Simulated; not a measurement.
# How long are the bonds of PbSe₀.₉₀₆S₀.₀₉₄?

A rock-salt alloy, PbSe₀.₉₀₆S₀.₀₉₄, in a cell of 64 atoms. Computed with PBE (a plane-wave cutoff of 420 eV and 2 × 2 × 2 k-points). The mixed sites were filled with the most evenly mixed of several hundred random fillings, and cell and atoms were relaxed.

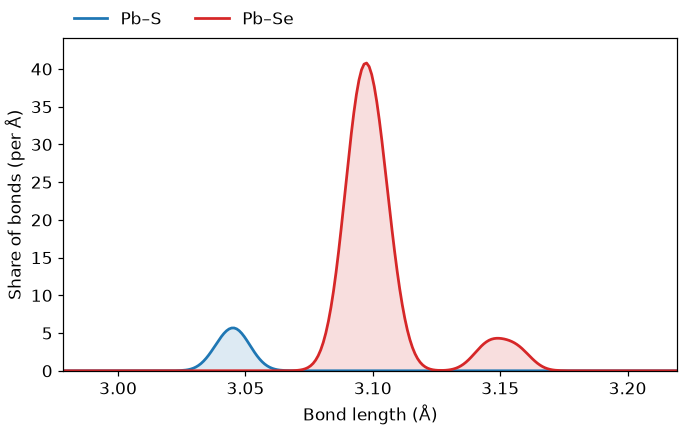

Pb–S bonds average 3.045 Å and Pb–Se bonds 3.103 Å. That is a difference of 0.06 Å between atoms that share one kind of site, so the atoms round them have to move. The mean over all bonds is 3.098 Å. The curves are smoothed by 0.005 Å.

Run time: 24 min on 4 threads of Arm Neoverse V1, shared host (cell relaxation, PBE, Pb32Se29S3, 64 atoms, k-mesh 2×2×2, cutoff 420 eV).
